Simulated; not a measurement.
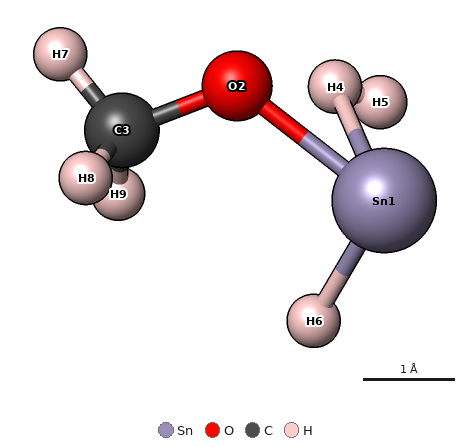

Figure 1. The input geometry (ball-and-stick view, seen at a tilt; atoms are numbered from 1 in the order of the input). Sticks mark near contacts.

## CH$_{6}$OSn: geometry relaxation (part 1 of 2)

System: CH$_{6}$OSn.
Method: RKS PBE0-D4/def2-TZVP.

The geometry is a transition state displaced along its imaginary mode. The reaction was set up to form O2–H4 and to break Sn1–O2 and Sn1–H4 (atoms counted from 1 in the order of the input); sticks are drawn by distance alone. Figures and captions count atoms from 1; the log counts them from 0 in places.

### The program's output
```
Functional definition: PBE0
  name "PBE0"
  cite "Adamo & Barone, J. Chem. Phys. 110, 6158 (1999) doi:10.1063/1.478522"
  cite "Perdew, Burke & Ernzerhof, Phys. Rev. Lett. 77, 3865 (1996) doi:10.1103/PhysRevLett.77.3865"
  parent pbe
  parameter a = 0.25
  parameter kappa = 0.804
  parameter beta = 0.06672455060314922
  exchange = (1 - a)*pbe_x(kappa = kappa, mu = beta*pi^2/3) + a*exact_x
  correlation = pbe_c(beta = beta)
1056 factors; their error is unknown
mean field evaluation 1: about -9002.2449 eV, gradient 5.7e1 eV
mean field evaluation 2: about -8928.0575 eV, gradient 1.7e2 eV
mean field evaluation 4: about -9008.7401 eV, gradient 1.1e1 eV
mean field evaluation 8: about -9008.9893 eV, gradient 1.5e-1 eV
mean field evaluation 16: about -9009.0664 eV, gradient 4.9e-4 eV
mean field -9009.06644891 eV, -331.0770854330 hartree, gradient 1.2e-5 eV, S^2 0.000000; 0 other end points of the search recorded, 0 dependent functions left out
the calculation of the forces begins
reference -9009.06648330 eV, -331.0770866968 hartree; 21, 21 occupied and 127, 127 virtual orbitals, 1056 factors
relax step   1: F+E_penalty+E_count = -9009.20122657 eV  Δ(F+E_penalty+E_count) = +0.000e0 eV  max|allowed force component| = 8.041e0 eV/Å  Δτ_max = 0.0000 Å  (29 SCF iters, accepted)
these checks for a lower state are left out or cut short: starts, cluster_reference, orbital_swaps, neighbouring_geometries, increment
1056 factors; their error is unknown
mean field -9009.80120390 eV, -331.1040871809 hartree, gradient 1.2e-5 eV, S^2 0.000000; 0 other end points of the search recorded, 0 dependent functions left out
[... from here on the field's lines of each further geometry are left out, up to the last ...]
relax step   2: F+E_penalty+E_count = -9009.94217916 eV  Δ(F+E_penalty+E_count) = -7.410e-1 eV  max|allowed force component| = 1.272e0 eV/Å  Δτ_max = 0.1946 Å  (36 SCF iters, accepted)
relax step   3: F+E_penalty+E_count = -9010.12700012 eV  Δ(F+E_penalty+E_count) = -1.848e-1 eV  max|allowed force component| = 5.876e-1 eV/Å  Δτ_max = 0.1949 Å  (31 SCF iters, accepted)
relax step   4: F+E_penalty+E_count = -9010.21499185 eV  Δ(F+E_penalty+E_count) = -8.799e-2 eV  max|allowed force component| = 4.459e-1 eV/Å  Δτ_max = 0.1920 Å  (36 SCF iters, accepted)
relax step   5: F+E_penalty+E_count = -9010.23588899 eV  Δ(F+E_penalty+E_count) = -2.090e-2 eV  max|allowed force component| = 2.677e-1 eV/Å  Δτ_max = 0.1568 Å  (31 SCF iters, accepted)
relax step   6: F+E_penalty+E_count = -9010.24384946 eV  Δ(F+E_penalty+E_count) = -7.960e-3 eV  max|allowed force component| = 1.627e-1 eV/Å  Δτ_max = 0.0682 Å  (32 SCF iters, accepted)
relax step   7: F+E_penalty+E_count = -9010.25438262 eV  Δ(F+E_penalty+E_count) = -1.053e-2 eV  max|allowed force component| = 7.944e-2 eV/Å  Δτ_max = 0.2000 Å  (30 SCF iters, accepted)
relax step   8: F+E_penalty+E_count = -9010.24193159 eV  Δ(F+E_penalty+E_count) = +1.245e-2 eV  max|allowed force component| = 7.137e-1 eV/Å  Δτ_max = 0.1451 Å  (31 SCF iters, rejected (line search))
relax step   9: F+E_penalty+E_count = -9010.26057185 eV  Δ(F+E_penalty+E_count) = -6.189e-3 eV  max|allowed force component| = 6.900e-2 eV/Å  Δτ_max = 0.0726 Å  (30 SCF iters, accepted)
relax step  10: F+E_penalty+E_count = -9010.26278016 eV  Δ(F+E_penalty+E_count) = -2.208e-3 eV  max|allowed force component| = 1.573e-1 eV/Å  Δτ_max = 0.0959 Å  (31 SCF iters, accepted)
relax step  11: F+E_penalty+E_count = -9010.26446468 eV  Δ(F+E_penalty+E_count) = -1.685e-3 eV  max|allowed force component| = 4.393e-2 eV/Å  Δτ_max = 0.0201 Å  (32 SCF iters, accepted)
relax step  12: F+E_penalty+E_count = -9010.26519250 eV  Δ(F+E_penalty+E_count) = -7.278e-4 eV  max|allowed force component| = 3.903e-2 eV/Å  Δτ_max = 0.0361 Å  (31 SCF iters, accepted)
relax step  13: F+E_penalty+E_count = -9010.26554526 eV  Δ(F+E_penalty+E_count) = -3.528e-4 eV  max|allowed force component| = 1.835e-1 eV/Å  Δτ_max = 0.0658 Å  (31 SCF iters, accepted)
relax step  14: F+E_penalty+E_count = -9010.26672498 eV  Δ(F+E_penalty+E_count) = -1.180e-3 eV  max|allowed force component| = 1.302e-1 eV/Å  Δτ_max = 0.0418 Å  (32 SCF iters, accepted)
relax step  15: F+E_penalty+E_count = -9010.26812386 eV  Δ(F+E_penalty+E_count) = -1.399e-3 eV  max|allowed force component| = 1.924e-1 eV/Å  Δτ_max = 0.1320 Å  (31 SCF iters, accepted)
relax step  16: F+E_penalty+E_count = -9010.26620656 eV  Δ(F+E_penalty+E_count) = +1.917e-3 eV  max|allowed force component| = 4.974e-1 eV/Å  Δτ_max = 0.1035 Å  (32 SCF iters, rejected (line search))
relax step  17: F+E_penalty+E_count = -9010.27186028 eV  Δ(F+E_penalty+E_count) = -3.736e-3 eV  max|allowed force component| = 3.647e-2 eV/Å  Δτ_max = 0.0517 Å  (32 SCF iters, accepted)
relax step  18: F+E_penalty+E_count = -9010.27269224 eV  Δ(F+E_penalty+E_count) = -8.320e-4 eV  max|allowed force component| = 1.227e-1 eV/Å  Δτ_max = 0.0605 Å  (30 SCF iters, accepted)
relax step  19: F+E_penalty+E_count = -9010.26704763 eV  Δ(F+E_penalty+E_count) = +5.645e-3 eV  max|allowed force component| = 6.354e-1 eV/Å  Δτ_max = 0.1005 Å  (31 SCF iters, rejected (line search))
relax step  20: F+E_penalty+E_count = -9010.27462402 eV  Δ(F+E_penalty+E_count) = -1.932e-3 eV  max|allowed force component| = 1.039e-1 eV/Å  Δτ_max = 0.0503 Å  (32 SCF iters, accepted)
relax step  21: F+E_penalty+E_count = -9010.27756128 eV  Δ(F+E_penalty+E_count) = -2.937e-3 eV  max|allowed force component| = 3.879e-2 eV/Å  Δτ_max = 0.0750 Å  (31 SCF iters, accepted)
relax step  22: F+E_penalty+E_count = -9010.25934080 eV  Δ(F+E_penalty+E_count) = +1.822e-2 eV  max|allowed force component| = 3.904e-1 eV/Å  Δτ_max = 0.0991 Å  (30 SCF iters, rejected (line search))
relax step  23: F+E_penalty+E_count = -9010.27898179 eV  Δ(F+E_penalty+E_count) = -1.421e-3 eV  max|allowed force component| = 2.786e-2 eV/Å  Δτ_max = 0.0495 Å  (31 SCF iters, accepted)
relax step  24: F+E_penalty+E_count = -9010.27966480 eV  Δ(F+E_penalty+E_count) = -6.830e-4 eV  max|allowed force component| = 4.728e-2 eV/Å  Δτ_max = 0.0563 Å  (32 SCF iters, accepted)
relax step  25: F+E_penalty+E_count = -9010.27998962 eV  Δ(F+E_penalty+E_count) = -3.248e-4 eV  max|allowed force component| = 7.743e-2 eV/Å  Δτ_max = 0.0546 Å  (32 SCF iters, accepted)
relax step  26: F+E_penalty+E_count = -9010.28024181 eV  Δ(F+E_penalty+E_count) = -2.522e-4 eV  max|allowed force component| = 6.950e-2 eV/Å  Δτ_max = 0.0528 Å  (31 SCF iters, accepted)
relax step  27: F+E_penalty+E_count = -9010.28046187 eV  Δ(F+E_penalty+E_count) = -2.201e-4 eV  max|allowed force component| = 6.669e-3 eV/Å  Δτ_max = 0.0130 Å  (32 SCF iters, accepted)
relax step  28: F+E_penalty+E_count = -9010.28047412 eV  Δ(F+E_penalty+E_count) = -1.226e-5 eV  max|allowed force component| = 6.669e-3 eV/Å  Δτ_max = 0.0061 Å  (32 SCF iters, accepted)
relax step  29: F+E_penalty+E_count = -9010.28052324 eV  Δ(F+E_penalty+E_count) = -4.912e-5 eV  max|allowed force component| = 8.054e-3 eV/Å  Δτ_max = 0.0137 Å  (32 SCF iters, accepted)
relax step  30: F+E_penalty+E_count = -9010.28055576 eV  Δ(F+E_penalty+E_count) = -3.252e-5 eV  max|allowed force component| = 4.317e-3 eV/Å  Δτ_max = 0.0154 Å  (32 SCF iters, accepted)
relax step  31: F+E_penalty+E_count = -9010.28057070 eV  Δ(F+E_penalty+E_count) = -1.494e-5 eV  max|allowed force component| = 4.782e-3 eV/Å  Δτ_max = 0.0091 Å  (32 SCF iters, accepted)
relax step  32: F+E_penalty+E_count = -9010.28058150 eV  Δ(F+E_penalty+E_count) = -1.081e-5 eV  max|allowed force component| = 5.473e-3 eV/Å  Δτ_max = 0.0078 Å  (32 SCF iters, accepted)
the calculation of the forces begins
reference -9010.14515705 eV, -331.1167272257 hartree; 21, 21 occupied and 127, 127 virtual orbitals, 1056 factors
relax step  33: F+E_penalty+E_count = -9010.28058514 eV  Δ(F+E_penalty+E_count) = -3.637e-6 eV  max|allowed force component| = 3.292e-3 eV/Å  Δτ_max = 0.0040 Å  (32 SCF iters, accepted)
1056 factors; their error is unknown
mean field evaluation 256: about -9009.8765 eV, gradient 9.9e0 eV
```

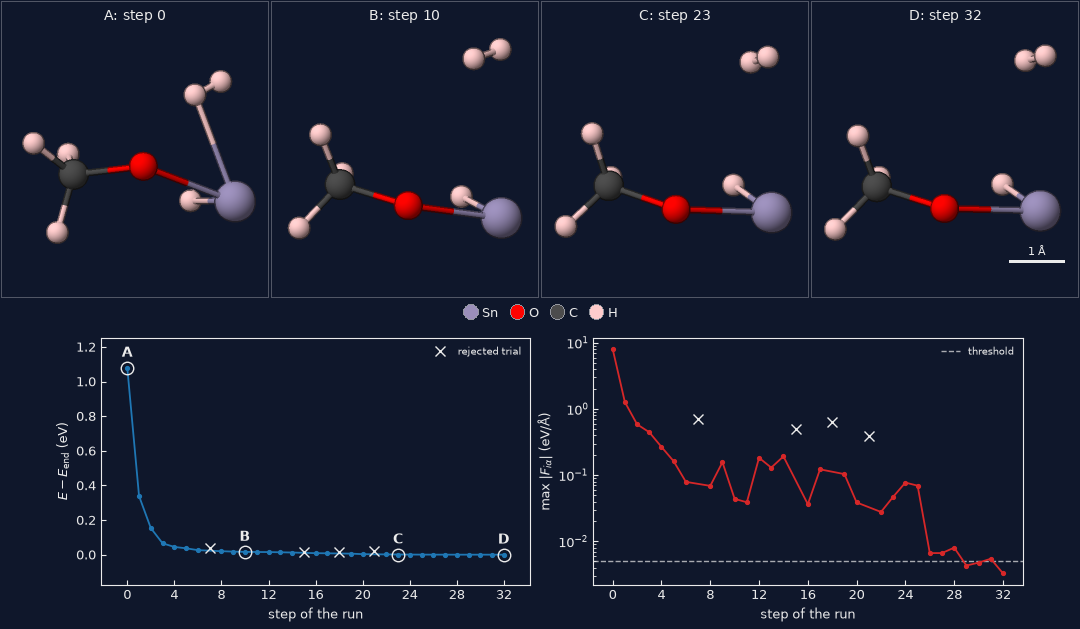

Figure 2. Frames of the relaxation (ball-and-stick view, seen at a tilt) above the curves, on which the letters mark them (the first geometry is step 0 here and step 1 in the log).

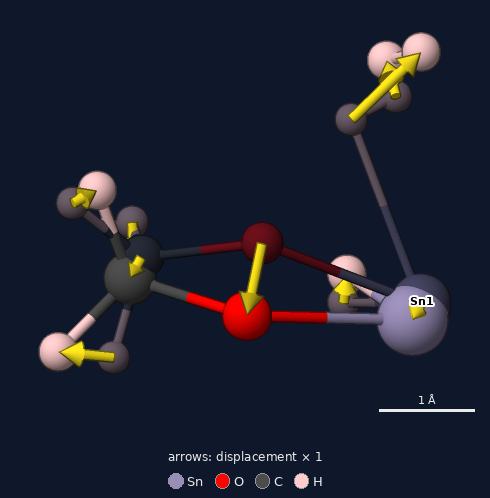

Figure 3. Start (faint) and end (solid) with the displacements as yellow arrows, at true length (ball-and-stick view, seen at a tilt). The two geometries are laid on each other by the best rigid fit. The largest move after the best rigid fit is that of H4, 1.02 Å. Largest moves by element: H 1.02 Å, O 0.78 Å, C 0.26 Å, Sn 0.22 Å. Among the contacts that change: Sn1–H4 2.090 → 2.829 Å, H4–H5 0.622 → 0.752 Å, Sn1–O2 2.058 → 1.971 Å, O2–C3 1.385 → 1.400 Å. Among the angles that change: Sn1–O2–C3 121.3° → 127.3°. The energy falls by 1.079 eV in 32 geometry steps. Largest force component: 8 eV/Å at the start, 0.0033 eV/Å at the end. The line search rejected the trial steps at points 7, 15, 18, 21 (counted from 0) and went back. (Atoms are counted from 1 in the order of the input.)

```
mean field -9010.14512154 eV, -331.1167259209 hartree, gradient 2.6e-5 eV, S^2 0.000000; 1 other end points of the search recorded, 0 dependent functions left out
the calculation of the forces begins
reference -9010.14515705 eV, -331.1167272257 hartree; 21, 21 occupied and 127, 127 virtual orbitals, 1056 factors
Total energy: -9010.28062065 eV, -331.1217054212 hartree
Atom 0 at    -1.878724    -0.036586     0.529515 Å, force    -0.000968     0.000093     0.000177 eV/Å
Atom 1 at    -0.679112     0.295180    -0.999376 Å, force     0.001554     0.000196    -0.000005 eV/Å
Atom 2 at     0.586894    -0.260876    -1.221431 Å, force     0.000129    -0.001876    -0.001155 eV/Å
Atom 3 at    -0.186446     1.587108     2.112385 Å, force     0.000773    -0.001683     0.000516 eV/Å
Atom 4 at     0.134900     0.912684     2.198875 Å, force    -0.000690     0.001768    -0.000696 eV/Å
Atom 5 at    -0.802650    -1.272892     1.262141 Å, force     0.000129    -0.000217     0.000092 eV/Å
Atom 6 at     1.359119     0.515400    -1.151760 Å, force    -0.001029    -0.000458    -0.000237 eV/Å
Atom 7 at     0.634493    -0.687722    -2.230172 Å, force     0.000200     0.000913     0.003292 eV/Å
Atom 8 at     0.831625    -1.052296    -0.500276 Å, force    -0.000097     0.001263    -0.001985 eV/Å
Dipole moment:    -0.015638    -0.036223     0.225111 e Å
```

### Trajectory as extended XYZ (Å, eV, eV/Å), 23 of the 33 frames kept, from step=1 to step=33
```
9
Properties=species:S:1:pos:R:3:forces:R:3 step=1 energy=-9009.20123
Sn   -1.8201   -0.0644    0.7357   -0.1719  -0.0233  -0.6211
O    -0.3319    0.7149   -0.4537   -0.7788  -0.1487  -0.3256
C     0.6401   -0.0973   -1.0142    0.4002  -0.2104  -0.2105
H    -0.1041    0.9957    1.2821    2.2174   0.6888  -6.6484
H    -0.2524    0.9636    1.8856   -1.5697  -0.2186   8.0413
H    -0.9072   -1.5486    1.1203    0.0477   0.0148  -0.0047
H     1.4376    0.5252   -1.4519   -0.1644  -0.0725   0.0007
H     0.2069   -0.7084   -1.8144    0.2358  -0.1771  -0.1320
H     1.1312   -0.7808   -0.2896   -0.2163   0.1470  -0.0997
9
Properties=species:S:1:pos:R:3:forces:R:3 step=2 energy=-9009.94218
Sn   -1.8654   -0.0856    0.6519    0.2175   0.0651  -0.3620
O    -0.3928    0.6792   -0.5300   -0.6311  -0.2017  -0.0671
C     0.6312   -0.1118   -1.0452    0.2895  -0.1963  -0.0860
H    -0.0514    1.0416    1.3522    0.4005   0.2186  -0.5943
H    -0.2053    1.0039    2.0700   -0.1026   0.0108   1.2720
H    -0.9056   -1.5345    1.1049   -0.0540   0.0548  -0.0498
H     1.4214    0.5284   -1.4626   -0.1142  -0.0121  -0.0050
H     0.2593   -0.7571   -1.8527    0.1607  -0.0485  -0.0297
H     1.1088   -0.7641   -0.2887   -0.1663   0.1095  -0.0782
9
Properties=species:S:1:pos:R:3:forces:R:3 step=4 energy=-9010.21499
Sn   -1.9711   -0.1401    0.5001    0.1139   0.0099  -0.0572
O    -0.5868    0.5336   -0.7521    0.2626  -0.2927  -0.1545
C     0.6057   -0.1468   -1.0929   -0.1548  -0.0310  -0.0480
H     0.0895    1.2005    1.6013    0.0040  -0.0148   0.4459
H     0.0121    1.0993    2.3529    0.0457   0.0435  -0.3654
H    -0.9765   -1.5520    0.9883   -0.0514   0.0037   0.0188
H     1.3515    0.5768   -1.4485   -0.1148  -0.0183   0.0358
H     0.4326   -0.8756   -1.9071    0.0310   0.2190   0.2258
H     1.0430   -0.6956   -0.2421   -0.1361   0.0806  -0.1013
9
Properties=species:S:1:pos:R:3:forces:R:3 step=5 energy=-9010.23589
Sn   -1.9785   -0.1737    0.4462   -0.0920   0.0639   0.0047
O    -0.6286    0.4811   -0.8429    0.2677  -0.2644  -0.0211
C     0.5978   -0.1595   -1.1265   -0.1028  -0.0173  -0.0470
H     0.1544    1.2757    1.7226   -0.0068  -0.0096   0.2166
H     0.0545    1.1656    2.4630    0.0191   0.0099  -0.2072
H    -1.0216   -1.5931    0.9835    0.0477   0.0331  -0.0259
H     1.3351    0.5891   -1.4456   -0.0857  -0.0413   0.0301
H     0.4824   -0.8899   -1.9459    0.0211   0.1708   0.1597
H     1.0046   -0.6954   -0.2546   -0.0683   0.0549  -0.1099
9
Properties=species:S:1:pos:R:3:forces:R:3 step=7 energy=-9010.25438
Sn   -1.9998   -0.2209    0.4247   -0.0071   0.0699   0.0089
O    -0.6611    0.3998   -0.8867   -0.0508  -0.0303   0.0003
C     0.5791   -0.1951   -1.1507    0.0794   0.0136  -0.0003
H     0.2007    1.3858    1.7817   -0.0034   0.0020   0.0060
H     0.0456    1.2218    2.4954   -0.0027  -0.0075  -0.0111
H    -0.9463   -1.5304    1.0399    0.0105  -0.0337   0.0183
H     1.3464    0.5797   -1.2720   -0.0386   0.0040   0.0104
H     0.5362   -0.7680   -2.0847    0.0236  -0.0041  -0.0062
H     0.8992   -0.8728   -0.3478   -0.0109  -0.0140  -0.0264
9
Properties=species:S:1:pos:R:3:forces:R:3 step=8 energy=-9010.24193 accepted=F
Sn   -1.9923   -0.2150    0.4465    0.0447   0.0201   0.0231
O    -0.6928    0.3421   -0.9305    0.0155  -0.0051  -0.0219
C     0.5709   -0.2122   -1.1677    0.3519  -0.2072  -0.2999
H     0.2113    1.4245    1.7860   -0.0165  -0.0077   0.0354
H     0.0275    1.2155    2.4819    0.0074   0.0052  -0.0455
H    -0.9007   -1.4709    1.1235   -0.0304   0.0079  -0.0174
H     1.3511    0.5838   -1.1442   -0.3967  -0.4034  -0.0162
H     0.5947   -0.6836   -2.1857    0.0446   0.3060   0.7137
H     0.8304   -0.9843   -0.4099   -0.0205   0.2842  -0.3712
```

Cost: the PBE0-D4/def2-TZVP run behind this (9 atoms in its input) took 32 s (wall time) on 4 threads of Intel Xeon 6975P-C. The command was `dft run in.yaml --threads 4 --pin off --events-out ev --progress --plain --max-ram 9574MiB`. The host was shared, so the time is rough. The program was a development build.
